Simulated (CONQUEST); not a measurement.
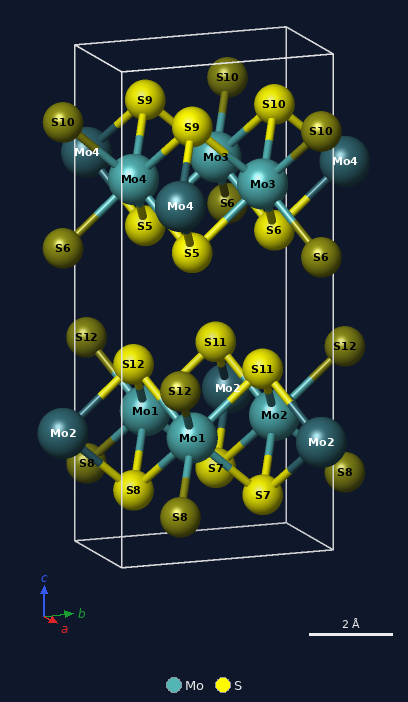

Fig. 1: The input geometry (ball-and-stick view of the cell of the calculation, seen slightly off an axis; neighbours outside the cell are drawn fainter; atoms are numbered from 1 in the order of the input). An atom can appear more than once, as a periodic image.

**Single-point calculation, with input and output: MoS$_{2}$**

MoS$_{2}$ (P6₃/mmc, 12 atoms in the cell), computed with Kohn-Sham DFT of a periodic cell, PBEsol, PseudoDojo NC PBEsol, no spin polarisation (CONQUEST 1.3).

The structure derives from an entry of the Crystallography Open Database.

The input
```
IO.Title MoS2
IO.Coordinates coords.dat
IO.FractionalAtomicCoords T
IO.Iprint 2
IO.Iprint_init 1
General.NumberOfSpecies 2
General.PseudopotentialType hamann
AtomMove.TypeOfRun static
AtomMove.FullStress T
Grid.GridCutoff 120
DM.SolutionMethod diagon
Diag.MPMesh T
Diag.GammaCentred T
Diag.MPMeshX 8
Diag.MPMeshY 5
Diag.MPMeshZ 3
Diag.kT 0.00183747
minE.SCTolerance 1e-6
SC.MaxIters 100
IO.AtomChargeOutput T
SC.KerkerPreCondition T
SC.KerkerFactor 0.3
SC.LinearMixingFactor 0.3
IO.DumpChargeDensity T
IO.DumpESPot T
%block ChemicalSpeciesLabel
1 95.940 Mo
2 32.070 S
%endblock
```

Launch command:
```bash
OMP_NUM_THREADS=1 Conquest
```

Output
```
Simulation cell dimensions:     5.9885 a0 x    10.3725 a0 x    23.2890 a0

      Atomic coordinates (a0)
         Atom         X         Y         Z  Species
            1    0.0000    3.4575    5.8222        1
            2    2.9943    8.6437    5.8222        1
            3    0.0000    6.9150   17.4667        1
            4    2.9943    1.7287   17.4667        1
            5    0.0000    3.4575   14.5090        2
            6    2.9943    8.6437   14.5090        2
            7    0.0000    6.9150    2.8645        2
            8    2.9943    1.7287    2.8645        2
            9    0.0000    3.4575   20.4244        2
           10    2.9943    8.6437   20.4244        2
           11    0.0000    6.9150    8.7799        2
           12    2.9943    1.7287    8.7799        2

         Monkhorst-Pack mesh:   8 x   5 x   3 gamma-centred
        This calculation includes non-local pseudopotentials,
         with a maximum core radius of      7.91802317

    Job title: MoS2
    Job to be run: static calculation

    Ground state search:
      Support functions represented with PAO basis
      1:1 PAO to SF mapping
      Non-spin-polarised electrons
      Solving for the K matrix using diagonalisation
      Using Fermi-Dirac smearing

    Integration grid size:     32 x   60 x  120

    Integration grid spacing:  0.187 a0 x 0.173 a0 x 0.194 a0

    Number of species:  2
    --------------------------------------------------------
    |   #  mass (au)  Charge (e)  SF Rad (a0)  NSF  Label  |
    --------------------------------------------------------
    |   1     95.940      14.000        8.151   19  Mo     |
    |   2     32.070       6.000        6.404   13  S      |
    --------------------------------------------------------
          SCF tolerance:                 0.00000100
          SCF iterations:               100

    LibXC version:  6. 2. 2
    Using the GGA functional Perdew, Burke & Ernzerhof SOL
    Using the GGA functional Perdew, Burke & Ernzerhof SOL

           radial cut-off to be used is taken to be max PAO cut-off radius for this species:    7.918023

           greatest ang. mom. for making density from PAOs:  2

           radial cut-off to be used is taken to be max PAO cut-off radius for this species:    6.083497

           greatest ang. mom. for making density from PAOs:  2
    Minimum blocs/proc is     3600. Maximum blocs/proc is     3600
    set_atom_dens: In set_atomic_density, electrons :     104.000000000000
 matrix_size & matrix_size_padH =          180         180

    Screened ion int: energy:    -289.216433302984 Ha

    new_SC_potl: Starting.  Tolerance:  0.10000E-05

    PulayMixSC: Starting Pulay mixing, A_up =  0.300 A_dn =  0.300
    PulayMixSC: Spin non-polarised calculation.
    PulayMixSC: with Kerker preconditioning, q0 =  0.300
          Harris-Foulkes Energy            :      -369.780611750325363 Ha
          GroundState Energy (E-(1/2)TS)   :      -369.780611838729726 Ha
          Free Energy (E-TS)               :      -369.780611927134032 Ha
          DFT Total Energy                 :      -368.756347474826725 Ha
          Total number of electrons        :       104.000000000000895
    PulayMixSC: Pulay iteration     1 residual:              0.34891E-02
          Harris-Foulkes Energy            :      -369.653081637567084 Ha
          GroundState Energy (E-(1/2)TS)   :      -369.653081717064197 Ha
          Free Energy (E-TS)               :      -369.653081796561366 Ha
          DFT Total Energy                 :      -369.172843557003091 Ha
          Total number of electrons        :       104.000025731823868
    PulayMixSC: Pulay iteration     2 residual:              0.24468E-02
          Harris-Foulkes Energy            :      -369.545361561384880 Ha
          GroundState Energy (E-(1/2)TS)   :      -369.545361623374163 Ha
          Free Energy (E-TS)               :      -369.545361685363389 Ha
          DFT Total Energy                 :      -369.531579913979783 Ha
          Total number of electrons        :       104.000083424818612
    PulayMixSC: Pulay iteration     3 residual:              0.64413E-03
          Harris-Foulkes Energy            :      -369.558561659567488 Ha
          GroundState Energy (E-(1/2)TS)   :      -369.558561730361930 Ha
          Free Energy (E-TS)               :      -369.558561801156372 Ha
          DFT Total Energy                 :      -369.481463725660660 Ha
          Total number of electrons        :       104.000069171489685
    PulayMixSC: Pulay iteration     4 residual:              0.98095E-03
          Harris-Foulkes Energy            :      -369.542467061404466 Ha
          GroundState Energy (E-(1/2)TS)   :      -369.542467124691314 Ha
          Free Energy (E-TS)               :      -369.542467187978104 Ha
          DFT Total Energy                 :      -369.537493449526892 Ha
          Total number of electrons        :       104.000093346335504
    PulayMixSC: Pulay iteration     5 residual:              0.20212E-03
          Harris-Foulkes Energy            :      -369.541778523543712 Ha
          GroundState Energy (E-(1/2)TS)   :      -369.541778587731187 Ha
          Free Energy (E-TS)               :      -369.541778651918662 Ha
          DFT Total Energy                 :      -369.541435122281655 Ha
          Total number of electrons        :       104.000086382531251
    PulayMixSC: Pulay iteration     6 residual:              0.52527E-04
          Harris-Foulkes Energy            :      -369.541759955778616 Ha
          GroundState Energy (E-(1/2)TS)   :      -369.541760019976095 Ha
          Free Energy (E-TS)               :      -369.541760084173575 Ha
          DFT Total Energy                 :      -369.541573032780889 Ha
          Total number of electrons        :       104.000086431672088
    PulayMixSC: Pulay iteration     7 residual:              0.39369E-04
          Harris-Foulkes Energy            :      -369.541742392977596 Ha
          GroundState Energy (E-(1/2)TS)   :      -369.541742456986071 Ha
          Free Energy (E-TS)               :      -369.541742520994489 Ha
          DFT Total Energy                 :      -369.541735910436387 Ha
          Total number of electrons        :       104.000087695747425
    PulayMixSC: Pulay iteration     8 residual:              0.10501E-04
          Harris-Foulkes Energy            :      -369.541742763557011 Ha
          GroundState Energy (E-(1/2)TS)   :      -369.541742827501707 Ha
          Free Energy (E-TS)               :      -369.541742891446461 Ha
          DFT Total Energy                 :      -369.541737781885502 Ha
          Total number of electrons        :       104.000087475328371
    PulayMixSC: Pulay iteration     9 residual:              0.89355E-05
          Harris-Foulkes Energy            :      -369.541743610747801 Ha
          GroundState Energy (E-(1/2)TS)   :      -369.541743674468250 Ha
          Free Energy (E-TS)               :      -369.541743738188643 Ha
          DFT Total Energy                 :      -369.541743178594061 Ha
          Total number of electrons        :       104.000086837264163
    PulayMixSC: Pulay iteration    10 residual:              0.48156E-05
          Harris-Foulkes Energy            :      -369.541743891960493 Ha
          GroundState Energy (E-(1/2)TS)   :      -369.541743955639447 Ha
          Free Energy (E-TS)               :      -369.541744019318401 Ha
          DFT Total Energy                 :      -369.541743563970954 Ha
          Total number of electrons        :       104.000086849491467
    PulayMixSC: Pulay iteration    11 residual:              0.40316E-05
          Harris-Foulkes Energy            :      -369.541744439936565 Ha
          GroundState Energy (E-(1/2)TS)   :      -369.541744503526331 Ha
          Free Energy (E-TS)               :      -369.541744567116098 Ha
          DFT Total Energy                 :      -369.541743963974454 Ha
          Total number of electrons        :       104.000087015461730
    PulayMixSC: Pulay iteration    12 residual:              0.20320E-05
          Harris-Foulkes Energy            :      -369.541744442917889 Ha
          GroundState Energy (E-(1/2)TS)   :      -369.541744506475823 Ha
          Free Energy (E-TS)               :      -369.541744570033757 Ha
          DFT Total Energy                 :      -369.541744293407760 Ha
          Total number of electrons        :       104.000086858275381
    PulayMixSC: Pulay iteration    13 residual:              0.11813E-05
          Harris-Foulkes Energy            :      -369.541744431009761 Ha
          GroundState Energy (E-(1/2)TS)   :      -369.541744494557236 Ha
          Free Energy (E-TS)               :      -369.541744558104710 Ha
          DFT Total Energy                 :      -369.541744322331283 Ha
          Total number of electrons        :       104.000086850109270
    PulayMixSC: Pulay iteration    14 residual:              0.98519E-06
    PulayMixSC: Reached SCF tolerance of  0.98519E-06 after     14 iterations
      | Number of electrons      =       104.000087
      |* band energy as 2Tr[K.H] =       -84.654825277207209 Ha
      |  screened ion-ion energy =      -289.216433302984399 Ha
      |  Ha correction           =         3.577635983861096 Ha
      |  XC correction           =         0.751821506901166 Ha
      | GS Energy as E-(1/2)TS   =      -369.541744494557236 Ha
      | Free Energy as E-TS      =      -369.541744558104710 Ha
      |* Harris-Foulkes energy   =      -369.541744431009761 Ha
      |* DFT total energy        =      -369.541744322331283 Ha
      |  estimated accuracy      =        -0.000000108678478 Ha

    force: Forces on atoms (Ha/a0)
    force:  Atom   X              Y              Z
    force:     1  -0.0000000009   0.0001754198  -0.0000000000
    force:     2  -0.0000000009   0.0001754198   0.0000000000
    force:     3  -0.0000000017  -0.0001754198  -0.0000000000
    force:     4  -0.0000000017  -0.0001754198  -0.0000000000
    force:     5   0.0000000001  -0.0000628580  -0.0016519709
    force:     6   0.0000000001  -0.0000628580  -0.0016519709
    force:     7  -0.0000000004   0.0000628580  -0.0016519709
    force:     8  -0.0000000004   0.0000628580  -0.0016519709
    force:     9   0.0000000001  -0.0000628580   0.0016519709
    force:    10   0.0000000001  -0.0000628580   0.0016519709
    force:    11  -0.0000000004   0.0000628580   0.0016519709
    force:    12  -0.0000000004   0.0000628580   0.0016519709

    force: Maximum force :        0.00165197(Ha/a0) on atom         7 in z direction
    force: Force Residual:        0.00135360 Ha/a0
    force: Total stress:          1.08204939    -0.00000007     0.00000000 GPa
                            -0.00000006     1.12581567     0.00000000
                             0.00000000     0.00000000    -0.11883100
    force: Average pressure:     -0.69634469 GPa

    force: Finished force
    get_E_and_F: Change in energy during last step of electronic optimisation:  0.11908E-07

    BIBLIOGRAPHY: Please consider citing the following references in the conquest.bib file

    CONQUEST:         Bowler2002pt, Miyazaki2004, Nakata2020
    Basis:            Bowler2019
    DM:               Bowler:2006xr
    Pseudopotentials: Hamann2013, Bowler2019
    XC references from LibXC:
```

File coords.dat
```
    5.9885420889     0.0000000000     0.0000000000
    0.0000000000    10.3724591610     0.0000000000
    0.0000000000     0.0000000000    23.2889847599
12
  0.0000000000   0.3333333330   0.2500000000 1 T T T
  0.5000000000   0.8333333330   0.2500000000 1 T T T
  0.0000000000   0.6666666670   0.7500000000 1 T T T
  0.5000000000   0.1666666670   0.7500000000 1 T T T
  0.0000000000   0.3333333330   0.6230000000 2 T T T
  0.5000000000   0.8333333330   0.6230000000 2 T T T
  0.0000000000   0.6666666670   0.1230000000 2 T T T
  0.5000000000   0.1666666670   0.1230000000 2 T T T
  0.0000000000   0.3333333330   0.8770000000 2 T T T
  0.5000000000   0.8333333330   0.8770000000 2 T T T
  0.0000000000   0.6666666670   0.3770000000 2 T T T
  0.5000000000   0.1666666670   0.3770000000 2 T T T
```

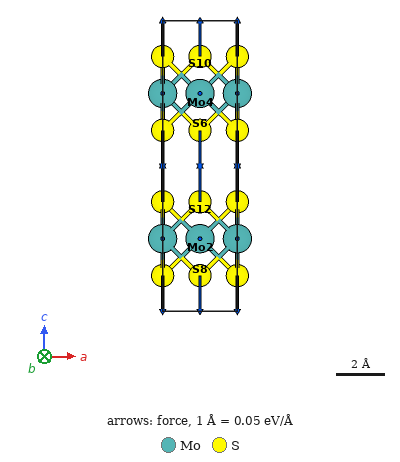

Fig. 2: Forces on the atoms as blue arrows (ball-and-stick view of the cell of the calculation, along the b axis; atoms are numbered from 1 in the order of the input). The largest act on all 8 S atoms (0.09 eV/Å). The geometry is not a stationary point of this energy.

Key numbers

| quantity | value |
| --- | --- |
| outcome | converged |
| space group (tolerance 0.01 Å) | P6₃/mmc (194) |
| electrons treated | 104 |
| free energy | −10055.7431 eV |
| gap on the k-point mesh | 0.88 eV |
| pressure | −0.70 GPa |
| largest force (length of the vector) | 0.085 eV/Å |
| hardware | 1 thread of Intel Xeon @ 2.50GHz (Skylake/Cascade Lake), 189 GiB of memory available, shared host |
| wall time | 10 min |
| peak memory | 1.8 GiB |
